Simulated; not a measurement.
**BC+ (triplet): inputs that go wrong**

2 inputs are run for BC+ (triplet) as typed; the log has to tell whether the result can be used and what must change.

Method: the settings change from run to run; program: unnamed code, Gaussian basis.

## Step 1: What is computed

The geometry is a PBE0/def2-TZVP stationary point (not a proven minimum) of the parent state, kept for this charge and spin.

2 atoms, charge 1, spin multiplicity 3.

Atoms are counted from 1 here; the program's logs count them from 0.

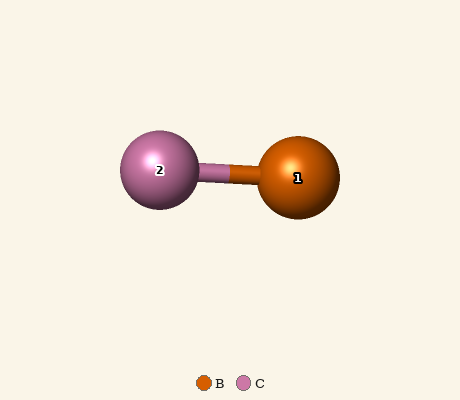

The structure; boron orange, carbon pink; atoms are numbered from 1 in the order of the file.

## Step 2: Attempt 1

in.yaml

```yaml
crystal:
  periodic: [false, false, false]
  atoms:
    - {symbol: B, position_ang: [0.000000, 0.000000, 0.000000]}
    - {symbol: C, position_ang: [0.000000, 0.000000, 1.488912]}
basis:
  gaussian: {orbitals: def2-SVP}
total_charge: 1
magnetization: {spin_polarized: false, initial_magnetization: 2}
correlation: {method: sc_nevpt2, electrons: outside_noble_gas, active_space: {window: {electrons: 2, orbitals: 5}}}
output: {forces: true}
```

Run with:

```sh
$ dft run in.yaml --threads 1 --pin off --events-out ev --progress --plain --max-ram 2393MiB
```

Log:

```text
Functional definition: HF
  name "HF"
  cite "Fock, Z. Phys. 61, 126 (1930) doi:10.1007/BF01340294"
  parent pbe
  exchange = exact_x
  correlation = 0
290 factors; integrals over basis functions are off by at most 1.0e-3 eV
mean field evaluation 1: about -1681.1010 eV, gradient 1.8e1 eV
mean field evaluation 2: about -1681.1041 eV, gradient 1.8e1 eV
mean field evaluation 4: about -1682.5908 eV, gradient 1.0e0 eV
mean field evaluation 8: about -1682.6013 eV, gradient 3.1e-2 eV
mean field evaluation 16: about -1682.6150 eV, gradient 7.6e-1 eV
mean field evaluation 32: about -1682.5948 eV, gradient 2.9e-1 eV
mean field evaluation 64: about -1683.7106 eV, gradient 1.4e0 eV
mean field evaluation 96: about -1683.2060 eV, gradient 2.5e0 eV
mean field evaluation 128: about -1683.7542 eV, gradient 1.9e-1 eV
mean field evaluation 160: about -1683.7454 eV, gradient 1.1e0 eV
mean field evaluation 192: about -1683.7528 eV, gradient 3.1e-1 eV
mean field -1683.75449273 eV, -61.8768363181 hartree, gradient 1.5e-6 eV, S^2 2.000000; 19 other end points of the search recorded, 0 dependent functions left out
reference -1683.75449273 eV, -61.8768363181 hartree; 6, 4 occupied and 22, 24 virtual orbitals, 290 factors
state -1683.86571836 eV, -61.8809237844 hartree
state -1683.86571836 eV, -61.8809237844 hartree; corrected -1686.45721336 eV, -61.9761594693 hartree
WARN: 1 active orbitals are nearly empty or full. The corrections depend on them more than the energy does, and are more stable in an active space without them
the calculation of the forces begins
Error: an active orbital is full or empty, and SC-NEVPT2 has no forces then: leave it out of the active space
```

Run time: 0.51 s. Hardware: 1 thread of AMD EPYC 9R45, shared host.

**Diagnosis.** The run stopped with an error. It says: «an active orbital is full or empty, and SC-NEVPT2 has no forces then: leave it out of the active space». Cure: drop the forces, or choose an active space whose orbitals are all partly filled.

## Step 3: Attempt 2

in.yaml

```yaml
crystal:
  periodic: [false, false, false]
  atoms:
    - {symbol: B, position_ang: [0.000000, 0.000000, 0.000000]}
    - {symbol: C, position_ang: [0.000000, 0.000000, 1.488912]}
basis:
  gaussian: {orbitals: STO-3G}
total_charge: 1
magnetization: {spin_polarized: false, initial_magnetization: 2}
hamiltonian: {xc: {name: PBE}}
correlation: {method: ccsdt_q_b, electrons: valence}
accuracy: high
scf: {max_iter: 3}
output: {forces: true}
```

Same command.

Log:

```text
Error: invalid value for `basis.gaussian`: such a run doesn't read scf.max_iter; remove what it names
```

Run time: 0.03 s. Hardware: 1 thread of AMD EPYC 9R45, shared host.

Diagnosis: The run was refused. The input holds a key that the program doesn't read here. Cure: remove it or spell it as the reference does.

## Step 4: How the runs ended

```
attempt                 level                ended                                                                                                   cause    time
      1  NEVPT2(2,5)/def2-SVP  stopped by an error  an active orbital is full or empty, and SC-NEVPT2 has no forces then: leave it out of the active space  0.51 s
      2     CCSDT(Q)/B/STO-3G              refused                                                the input holds a key that the program doesn't read here  0.03 s
```

1 stopped by an error, 1 refused.
